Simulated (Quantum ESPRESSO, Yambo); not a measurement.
# One-shot and iterated GW across 6 crystals

Aim: the change of gap from eigenvalue and quasiparticle self-consistency over a set of crystals.

Gaps and energies not marked as measured are computed: Yambo 5.3.0, plane waves, norm-conserving files.

The database entry behind the starting cell differs from later determinations by our own check (0.1 to 0.3 % short, probably kX units), so it need not match the best structure at ambient conditions.

**1. Method**

Loops that did not settle are left out of this table. Each loop was run until the gap settled to 0.01 to 0.02 eV. evGW0 updates the levels in G alone, evGW those in G and W, QSGW levels and orbitals. Where a scheme ran at other bands or cutoff, its change from its own G0W0 step is added to the G0W0 column.

One of the inputs, for AgCl (Fm-3m):

```
HF_and_locXC
gw0
dyson
ppa
em1d
rim_cut
RandQpts= 1000000
RandGvec= 1 RL
EXXRLvcs= 74 Ry
VXCRLvcs= 296 Ry
Chimod= "HARTREE"
% BndsRnXp
 1 | 112 |
%
NGsBlkXp= 12 Ry
% LongDrXp
 1 | 1 | 1 |
%
% GbndRnge
 1 | 112 |
%
DysSolver= "n"
ExtendOut
PPAPntXp= 27.21138 eV
% QPkrange
 3 | 3 | 12 | 15 |
 1 | 1 | 12 | 15 |
%
```

**2. The crystals**

```
         crystal  space group  atoms  Å³/atom  start   mesh  bands  screening cutoff (eV)
    AgCl (Fm-3m)        Fm-3m      2     21.9    PBE  4×4×4    112                  163.3
BN (Qingsongite)        F-43m      2      5.9    PBE  6×6×6     30                  129.3
        BN (R3m)          R3m      2      9.1    LDA  4×4×4     45                  129.3
     BAs (F-43m)        F-43m      2     13.6    PBE  4×4×4    126                  210.9
     GaN (F-43m)        F-43m      2     11.4    PBE  4×4×4    108                  210.9
   Mg2Ge (Fm-3m)        Fm-3m      3     21.6    PBE  4×4×4     89                  115.6
```

**3. Gaps on the mesh**

In eV.

```
         crystal  start  G0W0  evGW0  evGW
    AgCl (Fm-3m)   0.92  2.15   2.34  2.84
BN (Qingsongite)   4.53  5.87   6.06  6.47
        BN (R3m)   4.68  6.40   6.63  7.18
     BAs (F-43m)   1.45  1.98   2.04  2.15
     GaN (F-43m)   1.75  2.56   2.68  2.98
   Mg2Ge (Fm-3m)   0.13  0.38   0.41  0.47
```

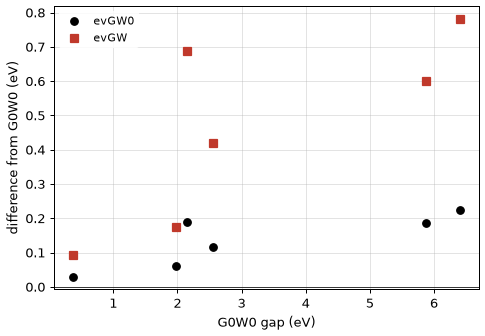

Each treatment against G0W0.

**4. Differences**

```
treatment  crystals  mean change from G0W0 (eV)  least   most  mean change (% of the gap)
    evGW0         6                       +0.13  +0.03  +0.22                          +5
     evGW         6                       +0.46  +0.09  +0.78                         +17
```

**5. Outcome**

- crystals: 6
- nearest to G0W0: evGW0, +0.13 eV on average
- farthest from G0W0: evGW, +0.46 eV on average

Against G0W0 the mean changes are +0.13 eV (evGW0) and +0.46 eV (evGW). Updating W usually weakens the screening, since the gap it sees is wider. Relative to its gap, AgCl (Fm-3m) responds most to evGW: +0.69 eV on 2.15 eV. For evGW0 the change grows with the gap (correlation 0.82). Vertex terms are left out. For AgCl: a d shell, filled or nearly so, lies near the gap. One-shot GW converges very slowly in bands there, not always from below, and on a semilocal start the gap tends to come out low; starts rich in exact exchange can overshoot instead. For AgCl, BAs, GaN and Mg2Ge: the many-body steps are scalar-relativistic: spin-orbit coupling is not in them.

Wall times in the study that this comes from, which may hold more runs than are used here, on shared hosts:

| program | run | level | formula | atoms | k-mesh | cutoff | bands | screening cutoff | frequencies | hardware | runs | wall time |
| --- | --- | --- | --- | --- | --- | --- | --- | --- | --- | --- | --- | --- |
| Quantum ESPRESSO's pw.x | SCF | PBE | Mg2Ge | 3 | 6×6×6 | 116 Ry | – | – | – | 4 MPI ranks of Arm Neoverse V2 | 1 | 13 s |
| Quantum ESPRESSO's pw.x | bands at fixed density | PBE | Mg2Ge | 3 | – | 116 Ry | – | – | – | 4 MPI ranks of Arm Neoverse V2 | 1 | 9.4 s |
| Quantum ESPRESSO's pw.x | states at fixed density | PBE | Mg2Ge | 3 | 4×4×4 | 116 Ry | 116 | – | – | 4 MPI ranks of Arm Neoverse V2 | 1 | 13 s |
| Quantum ESPRESSO's pw.x | SCF | PBE | various | 2 to 3 | 6×6×6 to 10×10×10 | 72 Ry to 116 Ry | – | – | – | 4 MPI ranks of Arm Neoverse V1 | 5 | 2.3 to 16 s each |
| Quantum ESPRESSO's pw.x | bands at fixed density | PBE | various | 2 to 3 | – | 72 Ry to 116 Ry | – | – | – | 4 MPI ranks of Arm Neoverse V1 | 5 | 1.4 to 11 s each |
| Quantum ESPRESSO's pw.x | states at fixed density | PBE | various | 2 to 3 | 4×4×4 to 6×6×6 | 72 Ry to 116 Ry | 30 to 126 | – | – | 4 MPI ranks of Arm Neoverse V1 | 5 | 1.4 to 11 s each |
| Quantum ESPRESSO's pw.x | SCF | PBE | GaN | 2 | 8×8×8 | 104 Ry | – | – | – | 8 MPI ranks of Intel Xeon Platinum 8375C at 2.90GHz (Ice Lake) | 1 | 7.9 s |
| Quantum ESPRESSO's pw.x | bands at fixed density | PBE | GaN | 2 | – | 104 Ry | – | – | – | 8 MPI ranks of Intel Xeon Platinum 8375C at 2.90GHz (Ice Lake) | 1 | 3.6 s |
| Quantum ESPRESSO's pw.x | states at fixed density | PBE | GaN | 2 | 4×4×4 | 104 Ry | 108 | – | – | 8 MPI ranks of Intel Xeon Platinum 8375C at 2.90GHz (Ice Lake) | 1 | 5.3 s |
| Quantum ESPRESSO's pw.x | SCF | LDA | BN | 2 | 10×10×10 | 72 Ry | – | – | – | 4 MPI ranks of Arm Neoverse V2 | 1 | 6.7 s |
| Quantum ESPRESSO's pw.x | bands at fixed density | LDA | BN | 2 | – | 72 Ry | – | – | – | 4 MPI ranks of Arm Neoverse V2 | 1 | 2.1 s |
| Quantum ESPRESSO's pw.x | states at fixed density | LDA | BN | 2 | 4×4×4 | 72 Ry | 45 | – | – | 4 MPI ranks of Arm Neoverse V2 | 1 | 2.3 s |

Each time is that of one step. Some steps read the files of earlier runs, which need not all be listed here.

[Logs are printed without paths, hosts, clocks, repeated set-up lines and the standing remarks that a program may print on its own settings, such as how far it seeks lower states.]

[Left out beforehand: crystals with runaway screening, known faults of the files or negative or very small gaps, and measured values struck by readers.]

[Hosts, paths, dates, database ids (printed as entryN), source tags and the programs' standing remarks are cut or masked in the printed files.]

[This study's Quantum ESPRESSO runs used version 7.5.]
